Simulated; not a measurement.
# PF (triplet): wave-function methods side by side at distance F1–P2 = 4.298 Å, 6-31G

Aim: climb from Hartree-Fock through coupled cluster and multireference methods for PF (triplet) at one geometry and basis, and see what each rung misses.

Method: 6-31G, core rule «outside noble gas», up to 6 orbitals frozen; program: unnamed code, Gaussian basis.

The runs, in order: UHF; CCSD(T) on natural orbitals of UHF; CCSD(T) on UHF; BCCD(T) on natural orbitals of UHF; CISD as a restricted active space (open shells left free, so some higher excitations enter); CCSDT(Q) on natural orbitals of UHF; CCSDT(Q) on UHF; CISDTQ; CCSDTQ on UHF; CASSCF and MRCISD+Q, 4 electrons in 4 orbitals; CASSCF and NEVPT2, 4 electrons in 4 orbitals; CASSCF and MRCISD+Q, 12 electrons in 8 orbitals; CASSCF and MRCISD+Q(relaxed), 12 electrons in 8 orbitals; CASSCF and NEVPT2, 12 electrons in 8 orbitals; Full CI.

21 further runs of the same task are left out: 3 for a known fault of the program, 14 that didn't finish, 4 set aside as unsound or not needed. Runs told in other sessions of the task aren't counted.

**1. The system**

The geometry derives from a PBE0/def2-TZVP stationary point (not a proven minimum). One bond is set to the value named and the two fragments are kept rigid.

2 atoms, charge 0, spin multiplicity 3.

Atoms are counted from 1 here; the program's logs count them from 0.

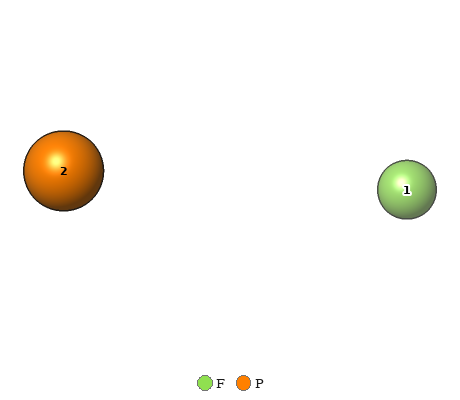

The structure; fluorine green, phosphorus orange; atoms are numbered from 1 in the order of the file.

In the tables R marks a restricted open-shell determinant and U an unrestricted one; 'pair' is the active space of 4 electrons in 4 orbitals; 'valence' is the active space of 12 electrons in 8 orbitals; energies count from the table's Hartree-Fock row.

**2. UHF**

in.yaml

```yaml
crystal:
  periodic: [false, false, false]
  atoms:
    - {symbol: F, position_ang: [0.000000, 0.000000, 0.000000]}
    - {symbol: P, position_ang: [0.000000, 0.000000, 4.298000]}
basis:
  gaussian: {orbitals: 6-31G}
magnetization: {spin_polarized: true, initial_magnetization: 2}
hamiltonian: {xc: hf}
output: {orbitals: {seedname: orbitals}}
```

Launch:

```bash
$ dft run in.yaml --threads 1 --pin off --events-out ev --progress --plain --max-ram 2393MiB
```

Standard output:

```text
Functional definition: HF
  name "HF"
  cite "Fock, Z. Phys. 61, 126 (1930) doi:10.1007/BF01340294"
  parent pbe
  exchange = exact_x
  correlation = 0
215 factors; integrals over basis functions are off by at most 2.4e-4 eV
mean field evaluation 1: about -11964.2231 eV, gradient 2.9e1 eV
mean field evaluation 2: about -11964.2268 eV, gradient 2.9e1 eV
mean field evaluation 4: about -11965.6527 eV, gradient 2.2e1 eV
mean field evaluation 8: about -11971.6253 eV, gradient 2.7e1 eV
mean field evaluation 16: about -11974.3694 eV, gradient 1.2e-4 eV
mean field evaluation 32: about -11971.8378 eV, gradient 6.8e-2 eV
mean field evaluation 64: about -11974.3691 eV, gradient 7.1e-4 eV
mean field evaluation 96: about -11973.0260 eV, gradient 2.6e0 eV
mean field evaluation 128: about -11973.0652 eV, gradient 1.9e0 eV
mean field evaluation 160: about -11971.8224 eV, gradient 6.1e-1 eV
mean field evaluation 192: about -11965.8357 eV, gradient 2.2e1 eV
mean field -11974.36943660 eV, -440.0499602761 hartree, gradient 2.8e-6 eV, S^2 3.001104; 7 other end points of the search recorded, 0 dependent functions left out
reference -11974.36943660 eV, -440.0499602761 hartree; 13, 11 occupied and 9, 11 virtual orbitals, 215 factors
Total energy: -11974.36943660 eV, -440.0499602761 hartree
```

Wall time 0.36 s (1 thread of Arm Neoverse V2, shared host).

From the report: ⟨S²⟩ of the determinant 3.001 (pure triplet: 2.00). The determinant of HF (⟨S²⟩ 3.00) is far from a pure spin state, so its energy mixes those of several spin states; that is harmless only where they are near-degenerate.

**3. CCSD(T) on natural orbitals of UHF**

in.yaml

```yaml
crystal:
  periodic: [false, false, false]
  atoms:
    - {symbol: F, position_ang: [0.000000, 0.000000, 0.000000]}
    - {symbol: P, position_ang: [0.000000, 0.000000, 4.298000]}
basis:
  gaussian: {orbitals: 6-31G}
magnetization: {spin_polarized: false, initial_magnetization: 2}
correlation: {method: ccsd_t, electrons: outside_noble_gas}
output: {forces: true}
```

Same command.

Standard output (excerpt; [...] marks lines left out):

```text
Functional definition: HF
  name "HF"
  cite "Fock, Z. Phys. 61, 126 (1930) doi:10.1007/BF01340294"
  parent pbe
[...]
215 factors; integrals over basis functions are off by at most 2.4e-4 eV
[...]
mean field -11971.81831722 eV, -439.9562083677 hartree, gradient 9.6e-6 eV, S^2 2.000000; 35 other end points of the search recorded, 0 dependent functions left out
[...]
determinant -11971.81831722 eV, -439.9562083677 hartree, with singles and doubles -11975.10503005 eV, -440.0769928366 hartree
determinant -11971.81743272 eV, -439.9561758630 hartree, with singles and doubles -11975.11456808 eV, -440.0773433528 hartree
determinant -11971.81535029 eV, -439.9560993351 hartree, with singles and doubles -11975.11405768 eV, -440.0773245958 hartree
determinant -11971.81066973 eV, -439.9559273279 hartree, with singles and doubles -11975.11915372 eV, -440.0775118719 hartree
[...]
unrestricted determinant -11974.36943660 eV, -440.0499602761 hartree, S^2 3.0011
6 core orbitals not correlated: weight in the atoms' cores, before any rotation towards them, 1.000 or more for the frozen orbitals, at most 0.000 for the correlated occupied ones
reference -11966.44031985 eV, -439.7585706099 hartree; 7, 5 occupied and 9, 11 virtual orbitals, 215 factors
second order -11.93412535 eV of doubles, -4.07135348 eV of singles
cycle   1  -10.66490003 eV  change   -1.7e-6 eV  update   8.6e-7
[...]
cycle   7  -10.66489779 eV  change    2.0e-6 eV  update   2.3e-7
perturbative correction 0.00455327 eV, 0.0001673296 hartree
WARN: these amplitudes may be one of several solutions (largest doubles amplitude 0.05, level shift 18.07 eV)
[...]
Total energy: -11977.10066437 eV, -440.1503310451 hartree
Atom 0 at     0.000000     0.000000     0.000000 Å, force     0.000000    -0.000000    -0.012739 eV/Å
Atom 1 at     0.000000     0.000000     4.298000 Å, force    -0.000000     0.000000     0.012739 eV/Å
Dipole moment:    -0.000086     0.000094    -0.002666 e Å
```

Wall time 4.1 s (1 thread of Arm Neoverse V2, shared host).

From the report: correlation -10.6603 eV; T1 0.279; largest double amplitude 0.05. The report flags that the cluster equations may have other roots.

**4. CCSD(T) on UHF**

Changes to in.yaml since step 3:

```diff
@@ -7,3 +7,3 @@
   gaussian: {orbitals: 6-31G}
-magnetization: {spin_polarized: false, initial_magnetization: 2}
+magnetization: {spin_polarized: true, initial_magnetization: 2}
 correlation: {method: ccsd_t, electrons: outside_noble_gas}
```

Launched as before.

Standard output (excerpt; [...] marks lines left out):

```text
Functional definition: HF
  name "HF"
  cite "Fock, Z. Phys. 61, 126 (1930) doi:10.1007/BF01340294"
  parent pbe
[...]
215 factors; integrals over basis functions are off by at most 2.4e-4 eV
[...]
mean field -11974.36943660 eV, -440.0499602761 hartree, gradient 2.5e-6 eV, S^2 3.001104; 23 other end points of the search recorded, 0 dependent functions left out
determinant -11974.36943660 eV, -440.0499602761 hartree, with singles and doubles -11977.11747044 eV, -440.1509486569 hartree
determinant -11974.36874438 eV, -440.0499348371 hartree, with singles and doubles -11977.11722619 eV, -440.1509396808 hartree
determinant -11973.08789629 eV, -440.0028645383 hartree, with singles and doubles -11974.51756831 eV, -440.0554040157 hartree
determinant -11973.08780349 eV, -440.0028611280 hartree, with singles and doubles -11974.54687823 eV, -440.0564811356 hartree
[...]
determinant -11974.36874438 eV, -440.0499348371 hartree, with singles and doubles -11977.11728107 eV, -440.1509416977 hartree
6 core orbitals not correlated: weight in the atoms' cores, before any rotation towards them, 1.000 or more for the frozen orbitals, at most 0.000 for the correlated occupied ones
reference -11974.36943660 eV, -440.0499602761 hartree; 7, 5 occupied and 9, 11 virtual orbitals, 215 factors
second order -2.46885358 eV of doubles, -0.00000000 eV of singles
cycle   1  -2.74808156 eV  change   -2.4e-7 eV  update   5.2e-6
[...]
cycle  10  -2.74808078 eV  change   2.3e-10 eV  update   1.3e-9
perturbative correction -0.01506984 eV, -0.0005538063 hartree
[...]
Total energy: -11977.13258722 eV, -440.1515041884 hartree
Atom 0 at     0.000000     0.000000     0.000000 Å, force    -0.000000     0.000000     0.008888 eV/Å
Atom 1 at     0.000000     0.000000     4.298000 Å, force     0.000000     0.000000    -0.008888 eV/Å
Dipole moment:    -0.000000    -0.000000    -0.004023 e Å
```

Run time: 2.6 s. Hardware: 1 thread of Arm Neoverse V2, shared host.

From the report: ⟨S²⟩ of the determinant 3.001 (pure triplet: 2.00); correlation -2.7632 eV; T1 0.004; largest double amplitude 0.05. The determinant of CCSD(T) (⟨S²⟩ 3.00) is far from a pure spin state, so its energy mixes those of several spin states; high orders of coupled cluster remove much of that, low ones don't.

**5. BCCD(T) on natural orbitals of UHF**

in.yaml

```yaml
crystal:
  periodic: [false, false, false]
  atoms:
    - {symbol: F, position_ang: [0.000000, 0.000000, 0.000000]}
    - {symbol: P, position_ang: [0.000000, 0.000000, 4.298000]}
basis:
  gaussian: {orbitals: 6-31G}
magnetization: {spin_polarized: false, initial_magnetization: 2}
correlation: {method: bccd_t, electrons: outside_noble_gas}
```

Same command.

Standard output (excerpt; [...] marks lines left out):

```text
Functional definition: HF
  name "HF"
  cite "Fock, Z. Phys. 61, 126 (1930) doi:10.1007/BF01340294"
  parent pbe
[...]
215 factors; integrals over basis functions are off by at most 2.4e-4 eV
[...]
mean field -11971.81831722 eV, -439.9562083677 hartree, gradient 9.6e-6 eV, S^2 2.000000; 35 other end points of the search recorded, 0 dependent functions left out
[...]
determinant -11971.81831722 eV, -439.9562083677 hartree, with singles and doubles -11975.10503005 eV, -440.0769928366 hartree
determinant -11971.81743272 eV, -439.9561758630 hartree, with singles and doubles -11975.11456808 eV, -440.0773433528 hartree
determinant -11971.81535029 eV, -439.9560993351 hartree, with singles and doubles -11975.11405768 eV, -440.0773245958 hartree
determinant -11971.81066973 eV, -439.9559273279 hartree, with singles and doubles -11975.11915372 eV, -440.0775118719 hartree
[...]
determinant -11966.44031985 eV, -439.7585706099 hartree, with singles and doubles -11975.12796761 eV, -440.0778357764 hartree
determinant -11966.44031985 eV, -439.7585706099 hartree, with singles and doubles -11977.10521815 eV, -440.1504983935 hartree
the reference fills the natural orbitals of an unrestricted determinant, so it is not stationary
unrestricted determinant -11974.36943660 eV, -440.0499602761 hartree, S^2 3.0011
6 core orbitals not correlated: weight in the atoms' cores, before any rotation towards them, 1.000 or more for the frozen orbitals, at most 0.000 for the correlated occupied ones
reference -11966.44031985 eV, -439.7585706099 hartree; 7, 5 occupied and 9, 11 virtual orbitals, 215 factors
second order -11.93412535 eV of doubles, -4.07135348 eV of singles
cycle   1  -10.91628754 eV  change   -2.5e-1 eV  update   4.3e-2
[...]
cycle  22  -10.67287263 eV  change    1.7e-6 eV  update   2.8e-6
perturbative correction -0.01871646 eV, -0.0006878171 hartree
WARN: these amplitudes may be one of several solutions (largest doubles amplitude 0.04, level shift 18.07 eV)
Total energy: -11977.13190893 eV, -440.1514792617 hartree
```

Run time: 3.5 s. Hardware: 1 thread of Arm Neoverse V2, shared host.

From the report: correlation -10.6916 eV; largest double amplitude 0.04. The report flags that the cluster equations may have other roots.

**6. CISD as a restricted active space (open shells left free, so some higher excitations enter)**

Changes to in.yaml since step 5:

```diff
@@ -8,2 +8,2 @@
 magnetization: {spin_polarized: false, initial_magnetization: 2}
-correlation: {method: bccd_t, electrons: outside_noble_gas}
+correlation: {active_space: {ras: {orbitals: [5, 2, 9], electrons: 12, max_holes: 2, max_particles: 2}, fixed_orbitals: true}}
```

Same command.

Standard output (excerpt; [...] marks lines left out):

```text
Functional definition: HF
  name "HF"
  cite "Fock, Z. Phys. 61, 126 (1930) doi:10.1007/BF01340294"
  parent pbe
[...]
215 factors; integrals over basis functions are off by at most 2.4e-4 eV
[...]
mean field -11971.81831722 eV, -439.9562083677 hartree, gradient 9.6e-6 eV, S^2 2.000000; 32 other end points of the search recorded, 0 dependent functions left out
reference -11971.81831722 eV, -439.9562083677 hartree; 13, 11 occupied and 9, 11 virtual orbitals, 215 factors
state -11974.88298616 eV, -440.0688328742 hartree
Total energy: -11974.88298616 eV, -440.0688328742 hartree
```

It took 1.4 s on 1 thread of Arm Neoverse V2, shared host.

From the report: 4,894 determinants.

**7. CCSDT(Q) on natural orbitals of UHF**

Changes to in.yaml since step 6:

```diff
@@ -8,2 +8,2 @@
 magnetization: {spin_polarized: false, initial_magnetization: 2}
-correlation: {active_space: {ras: {orbitals: [5, 2, 9], electrons: 12, max_holes: 2, max_particles: 2}, fixed_orbitals: true}}
+correlation: {method: ccsdt_q, electrons: outside_noble_gas}
```

Launched as before.

Standard output (excerpt; [...] marks lines left out):

```text
Functional definition: HF
  name "HF"
  cite "Fock, Z. Phys. 61, 126 (1930) doi:10.1007/BF01340294"
  parent pbe
[...]
352 factors; integrals over basis functions are off by at most 2.6e-8 eV
[...]
mean field -11971.81834423 eV, -439.9562093604 hartree, gradient 9.6e-6 eV, S^2 2.000000; 35 other end points of the search recorded, 0 dependent functions left out
[...]
determinant -11971.81834423 eV, -439.9562093604 hartree, with singles and doubles -11975.10508475 eV, -440.0769948469 hartree
determinant -11971.81743951 eV, -439.9561761127 hartree, with singles and doubles -11975.11457582 eV, -440.0773436372 hartree
determinant -11971.81535722 eV, -439.9560995899 hartree, with singles and doubles -11975.11406006 eV, -440.0773246833 hartree
determinant -11971.81069099 eV, -439.9559281091 hartree, with singles and doubles -11975.11919580 eV, -440.0775134183 hartree
[...]
determinant -11966.44031832 eV, -439.7585705537 hartree, with singles and doubles -11975.12800755 eV, -440.0778372440 hartree
determinant -11966.44031832 eV, -439.7585705537 hartree, with singles and doubles -11977.10527005 eV, -440.1505003009 hartree
the reference fills the natural orbitals of an unrestricted determinant, so it is not stationary
unrestricted determinant -11974.36945646 eV, -440.0499610058 hartree, S^2 3.0011
6 core orbitals not correlated: weight in the atoms' cores, before any rotation towards them, 1.000 or more for the frozen orbitals, at most 0.000 for the correlated occupied ones
reference -11966.44031832 eV, -439.7585705537 hartree; 7, 5 occupied and 9, 11 virtual orbitals, 352 factors
second order -11.93426584 eV of doubles, -4.07137299 eV of singles
cycle   1  -10.66495066 eV  change    1.1e-6 eV  update   9.3e-3
[...]
cycle  69  -10.69295758 eV  change   -3.6e-7 eV  update   1.2e-7
perturbative correction -0.00962303 eV, -0.0003536397 hartree
WARN: these amplitudes may be one of several solutions (largest doubles amplitude 0.19, level shift 18.07 eV)
Total energy: -11977.14289893 eV, -440.1518831365 hartree
```

Wall time 9 s (1 thread of Arm Neoverse V2, shared host).

From the report: correlation -10.7026 eV; T1 0.250; largest double amplitude 0.19. The report flags that the cluster equations may have other roots.

**8. CCSDT(Q) on UHF**

Changes to in.yaml since step 7:

```diff
@@ -7,3 +7,3 @@
   gaussian: {orbitals: 6-31G}
-magnetization: {spin_polarized: false, initial_magnetization: 2}
+magnetization: {spin_polarized: true, initial_magnetization: 2}
 correlation: {method: ccsdt_q, electrons: outside_noble_gas}
```

Same command.

Standard output (excerpt; [...] marks lines left out):

```text
Functional definition: HF
  name "HF"
  cite "Fock, Z. Phys. 61, 126 (1930) doi:10.1007/BF01340294"
  parent pbe
[...]
352 factors; integrals over basis functions are off by at most 2.6e-8 eV
[...]
mean field -11974.36945646 eV, -440.0499610058 hartree, gradient 2.5e-6 eV, S^2 3.001104; 23 other end points of the search recorded, 0 dependent functions left out
determinant -11974.36945646 eV, -440.0499610058 hartree, with singles and doubles -11977.11752584 eV, -440.1509506928 hartree
determinant -11974.36875392 eV, -440.0499351881 hartree, with singles and doubles -11977.11727005 eV, -440.1509412927 hartree
determinant -11973.08791738 eV, -440.0028653131 hartree, with singles and doubles -11974.51788725 eV, -440.0554157366 hartree
determinant -11973.08782470 eV, -440.0028619074 hartree, with singles and doubles -11974.54702355 eV, -440.0564864760 hartree
[...]
determinant -11968.40002376 eV, -439.8305884003 hartree, with singles and doubles -11974.52677878 eV, -440.0557424942 hartree
determinant -11974.36945646 eV, -440.0499610058 hartree, with singles and doubles -11977.11757324 eV, -440.1509524345 hartree
determinant -11974.36875392 eV, -440.0499351881 hartree, with singles and doubles -11977.11732507 eV, -440.1509433146 hartree
6 core orbitals not correlated: weight in the atoms' cores, before any rotation towards them, 1.000 or more for the frozen orbitals, at most 0.000 for the correlated occupied ones
reference -11974.36945646 eV, -440.0499610058 hartree; 7, 5 occupied and 9, 11 virtual orbitals, 352 factors
second order -2.46891944 eV of doubles, -0.00000000 eV of singles
cycle   1  -2.66361859 eV  change   -1.9e-1 eV  update   3.1e-2
[...]
cycle  30  -2.76587502 eV  change   -3.1e-8 eV  update   1.3e-6
perturbative correction -0.00160104 eV, -0.0000588370 hartree
Total energy: -11977.13693252 eV, -440.1516638751 hartree
```

Run time: 10 s. Hardware: 1 thread of Arm Neoverse V2, shared host.

From the report: ⟨S²⟩ of the determinant 3.001 (pure triplet: 2.00); correlation -2.7675 eV; T1 0.004; largest double amplitude 0.05. The determinant of CCSDT(Q) (⟨S²⟩ 3.00) is far from a pure spin state, so its energy mixes those of several spin states; high orders of coupled cluster remove much of that, low ones don't.

**9. CISDTQ**

in.yaml

```yaml
crystal:
  periodic: [false, false, false]
  atoms:
    - {symbol: F, position_ang: [0.000000, 0.000000, 0.000000]}
    - {symbol: P, position_ang: [0.000000, 0.000000, 4.298000]}
basis:
  gaussian: {orbitals: 6-31G}
magnetization: {spin_polarized: false, initial_magnetization: 2}
correlation: {active_space: {ras: {orbitals: [5, 2, 9], electrons: 12, max_holes: 4, max_particles: 4}, fixed_orbitals: true}}
```

Launched as before.

Standard output (excerpt; [...] marks lines left out):

```text
Functional definition: HF
  name "HF"
  cite "Fock, Z. Phys. 61, 126 (1930) doi:10.1007/BF01340294"
  parent pbe
[...]
215 factors; integrals over basis functions are off by at most 2.4e-4 eV
[...]
mean field -11971.81831722 eV, -439.9562083677 hartree, gradient 9.6e-6 eV, S^2 2.000000; 32 other end points of the search recorded, 0 dependent functions left out
reference -11971.81831722 eV, -439.9562083677 hartree; 13, 11 occupied and 9, 11 virtual orbitals, 215 factors
state -11977.06695651 eV, -440.1490923043 hartree
Total energy: -11977.06695651 eV, -440.1490923043 hartree
```

Wall time 19 s (1 thread of Arm Neoverse V2, shared host).

From the report: 530,416 determinants.

**10. CCSDTQ on UHF**

in.yaml

```yaml
crystal:
  periodic: [false, false, false]
  atoms:
    - {symbol: F, position_ang: [0.000000, 0.000000, 0.000000]}
    - {symbol: P, position_ang: [0.000000, 0.000000, 4.298000]}
basis:
  gaussian: {orbitals: 6-31G}
magnetization: {spin_polarized: true, initial_magnetization: 2}
correlation: {method: ccsdtq, electrons: outside_noble_gas}
```

Launched as before.

Standard output (excerpt; [...] marks lines left out):

```text
Functional definition: HF
  name "HF"
  cite "Fock, Z. Phys. 61, 126 (1930) doi:10.1007/BF01340294"
  parent pbe
[...]
352 factors; integrals over basis functions are off by at most 2.6e-8 eV
[...]
mean field -11974.36945646 eV, -440.0499610058 hartree, gradient 2.5e-6 eV, S^2 3.001104; 23 other end points of the search recorded, 0 dependent functions left out
determinant -11974.36945646 eV, -440.0499610058 hartree, with singles and doubles -11977.11752584 eV, -440.1509506928 hartree
determinant -11974.36875392 eV, -440.0499351881 hartree, with singles and doubles -11977.11727005 eV, -440.1509412927 hartree
determinant -11973.08791738 eV, -440.0028653131 hartree, with singles and doubles -11974.51788725 eV, -440.0554157366 hartree
determinant -11973.08782470 eV, -440.0028619074 hartree, with singles and doubles -11974.54702355 eV, -440.0564864760 hartree
[...]
determinant -11971.81517999 eV, -439.9560930767 hartree, with singles and doubles -11975.12016040 eV, -440.0775488668 hartree
determinant -11968.40002376 eV, -439.8305884003 hartree, with singles and doubles -11974.52677878 eV, -440.0557424942 hartree
determinant -11974.36945646 eV, -440.0499610058 hartree, with singles and doubles -11977.11757324 eV, -440.1509524345 hartree
determinant -11974.36875392 eV, -440.0499351881 hartree, with singles and doubles -11977.11732507 eV, -440.1509433146 hartree
6 core orbitals not correlated: weight in the atoms' cores, before any rotation towards them, 1.000 or more for the frozen orbitals, at most 0.000 for the correlated occupied ones
reference -11974.36945646 eV, -440.0499610058 hartree; 7, 5 occupied and 9, 11 virtual orbitals, 352 factors
second order -2.46891944 eV of doubles, -0.00000000 eV of singles
cycle   1  -2.66361859 eV  change   -1.9e-1 eV  update   3.1e-2
[...]
cycle 167  -2.76747640 eV  change  -8.5e-11 eV  update   1.2e-6
Total energy: -11977.13693286 eV, -440.1516638875 hartree
```

It took 4.3 min on 1 thread of Arm Neoverse V2, shared host; peak memory 0.61 GiB.

From the report: ⟨S²⟩ of the determinant 3.001 (pure triplet: 2.00); correlation -2.7675 eV; T1 0.004; largest double amplitude 0.05. The determinant of CCSDTQ (⟨S²⟩ 3.00) is far from a pure spin state, so its energy mixes those of several spin states; high orders of coupled cluster remove much of that, low ones don't.

(Continued in part 2 of 2.)
